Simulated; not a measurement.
# Energy of Al along a strain of the cell

System: Al (P6₃/mmc, 4 atoms in the cell).
Method: DFT PBE+D3(BJ), scalar-relativistic, plane waves, PAW, no spin polarisation.

The 9 runs differ only in the geometry, by a strain of the cell at fixed fractional positions. Against run 5, the strain is εzz = η. The structure derives from a Materials Project entry.

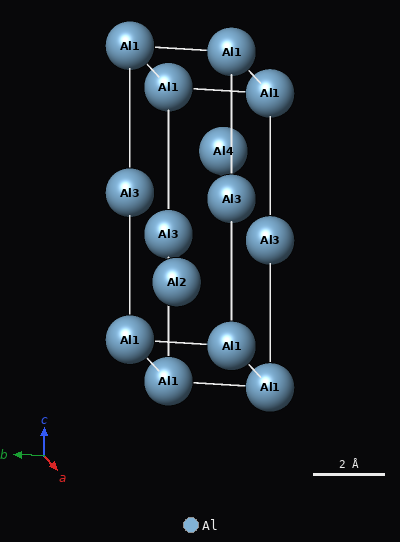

Figure 1. The structure of run 5 (spheres-only view of the cell of the calculation, seen at an oblique angle; atoms are numbered from 1 in the order of the input).

### Input of run 5
```yaml
crystal:
  lattice:
    - [2.8992, 0.0, 0.0]
    - [-1.4496, 2.5107808507, 0.0]
    - [0.0, 0.0, 9.2417962341]
  atoms:
    - { symbol: Al, position: [0.0, 0.0, 0.0] }
    - { symbol: Al, position: [0.3333333333, 0.6666666667, 0.25] }
    - { symbol: Al, position: [0.0, 0.0, 0.5] }
    - { symbol: Al, position: [0.6666666667, 0.3333333333, 0.75] }
basis:
  ecutwfc: 420
kpoints:
  mp_grid: { grid: [18, 18, 4] }
hamiltonian:
  xc: pbe
  dispersion: d3bj
scf:
  occupations: { method: gaussian, width: 0.15 }
output:
  forces: true
  stress: true
  eigenvalues: true
```

Command:
```bash
dft run input.yaml --threads 2 --pin off --max-ram 4096MiB --backend cpu --events-out ev --progress --plain --runs-dir out
```

Lattice vectors (Å) and fractional positions of run 5:
```
   2.899200    0.000000    0.000000
  -1.449600    2.510781    0.000000
   0.000000    0.000000    9.241796
Al  0.000000  0.000000  0.000000
Al  0.333333  0.666667  0.250000
Al  0.000000  0.000000  0.500000
Al  0.666667  0.333333  0.750000
```

Run 8 differs from it as follows:
```diff
-    - [0.0, 0.0, 9.2417962341]
+    - [0.0, 0.0, 10.0403]
```

### Results, with one run withheld

| run | strain parameter η (%) | free energy per atom, from the lowest run given (meV) | pressure (GPa) |
| --- | --- | --- | --- |
| 1 | −14.3998 | 162.46 | 14.73 |
| 2 | −11.5204 | 87.43 | 9.08 |
| 3 | −5.7597 | 7.67 | 0.77 |
| 4 | −2.8804 | 0.00 | −2.14 |
| 5 | 0.0000 | 4.71 | −4.40 |
| 6 | 2.8804 | 17.95 | −6.14 |
| 7 | 5.7597 | 38.99 | −7.46 |
| 8 | 8.6401 | ? | ? |
| 9 | 11.5205 | 98.32 | −9.24 |

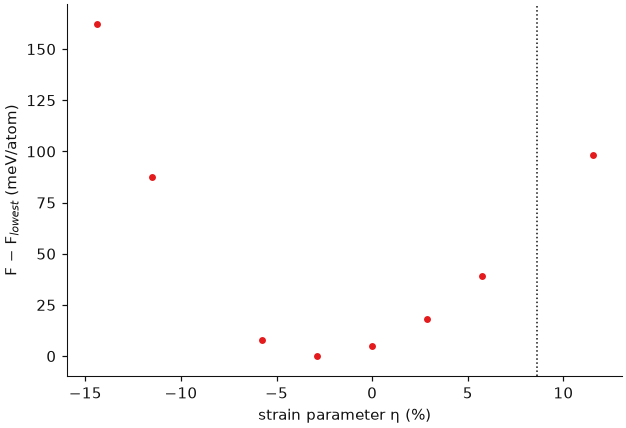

Figure 2. Free energy per atom of the runs given; the dotted line marks run 8.

Fit the runs given and predict run 8.

A cubic polynomial in the coordinate, fitted to the 8 runs given, misses them by at most 1.99 meV per atom. With x = η + 1.8000, it reads F = −1.2297 + 0.83129 x + 0.80322 x² − 0.023097 x³ (meV per atom). At run 8 it gives 68.71 meV per atom, and the run itself gives 65.79. The fit has its minimum at η = −2.3064 %. So low a polynomial doesn't follow these energies more closely.

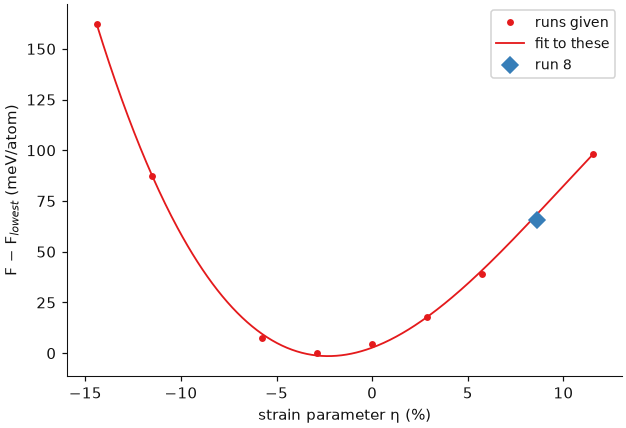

Figure 3. The fit and the withheld run.

### Output, shortened to warnings, some set-up lines, iterations and results (run 8)
```
Basis set: ecut = 420 eV, 1437 PW (Γ), exchange–correlation on 40×40×144 points (8 copies of the dense FFT grid, shifted against one another)
Symmetry: 24 space group operations
k-points: 111 of 1296
Initial density: superposition of atomic densities (neutral atoms: chi_scale 0, normalization atom), corrected by the library's trained network
[...]
SCF iter   1: F=—  HF=-2151.029831 eV  |F-HF|=—  |Δ(HF+E_count)|=         —  Δρ=8.96e-4  dr2=5.06e-4  ethr=1.77e-3  ⟨swp⟩=6.6  Hψ=9051  notcnv=0
SCF iter   2: F=—  HF=-2151.029984 eV  |F-HF|=—  |Δ(HF+E_count)|=   1.53e-4  Δρ=5.32e-4  dr2=1.85e-4  ethr=4.22e-6  ⟨swp⟩=1.7  Hψ=2231  notcnv=0
SCF iter   3: F=—  HF=-2151.030000 eV  |F-HF|=—  |Δ(HF+E_count)|=   1.57e-5  Δρ=6.05e-5  dr2=2.80e-6  ethr=1.54e-6  ⟨swp⟩=1.6  Hψ=1405  notcnv=0
SCF iter   4: F=—  HF=-2151.030037 eV  |F-HF|=—  |Δ(HF+E_count)|=   3.65e-5  Δρ=1.29e-5  dr2=1.47e-7  ethr=2.33e-8  ⟨swp⟩=1.6  Hψ=1422  notcnv=0
SCF iter   5: F=—  HF=-2151.030037 eV  |F-HF|=—  |Δ(HF+E_count)|=   1.30e-8  Δρ=5.60e-6  dr2=1.25e-7  ethr=1.22e-9  ⟨swp⟩=2.0  Hψ=1587  notcnv=0
SCF iter   6: F=-2151.030037 eV  HF=-2151.030037 eV  |F-HF|=1.15e-10  |Δ(HF+E_count)|=   3.18e-8  Δρ=8.33e-7  dr2=5.57e-10  ethr=8.33e-10  ⟨swp⟩=3.2  Hψ=4546  notcnv=0
SCF 1 converged in 6 iterations: F = -2151.030037 eV  dr2 = 5.57e-10
SCF converged after 6 iterations
Free energy (F): -2151.030037 eV
Harris-Foulkes:  -2151.030037 eV  (|F-HF|=1.15e-10)
Internal energy: -2151.012014 eV  (E = F + TS)
E sigma→0 (E₀):  -2151.021025 eV
Entropy (-TS):   -0.018023 eV (-4.506 meV/atom)
Fermi energy:    6.906484 eV
--- Per-component energies (eV) ---
  E_band       = 33.232077
  E_kinetic    = 85.226412
  E_local      = 32.799560  (includes V_loc(G=0)·N_el)
  E_nonlocal   = 40.944380
  E_hartree    = 0.426170
  E_xc         = -156.362686
  E_vxc        = -112.448870  (∫ρ·V_xc dr)
  E_paw        = -1868.750451  (= ΣΔE_a)
  E_vpaw       = -14.141749  (= ΣTr[D̂ρ^β])
  E_aug_tail   = -0.000008  (compensation charges beyond the density's cutoff)
  E_ewald      = -284.084300
  E_disp       = -1.211092  (pairwise vdW)
  E_smearing   = -0.018023  (= −TS)
  E_closure    = 0.000000  (closes the sum)
  Σ components = -2151.030037   (vs F -2151.030037, Δ=0.00e0)
--- Forces (eV/Å), atoms counted from 1 ---
  atom   1  Al     0.00000000     0.00000000     0.00000000
  atom   2  Al     0.00000000     0.00000000     0.00000000
  atom   3  Al    -0.00000000     0.00000000     0.00000000
  atom   4  Al     0.00000000    -0.00000000    -0.00000000
  max |Σ_I F_I| component: 2.31e-18 eV/Å
--- Stress (GPa, compression-positive) ---
       -7.836998       0.000000      -0.000000
       -0.000000      -7.836998       0.000000
       -0.000000       0.000000      -9.761729
  P = ⅓ Tr σ = -8.4786 GPa (-84.786 kbar)
```

Time and hardware: 9 timed runs behind this (PBE+D3(BJ) single point; inputs of 4 atoms) took 1.4 to 1.9 s of wall time each (median 1.7 s), on 2 threads of Intel Xeon 6975P-C (Granite Rapids). The hosts were shared, and the program was a development build.
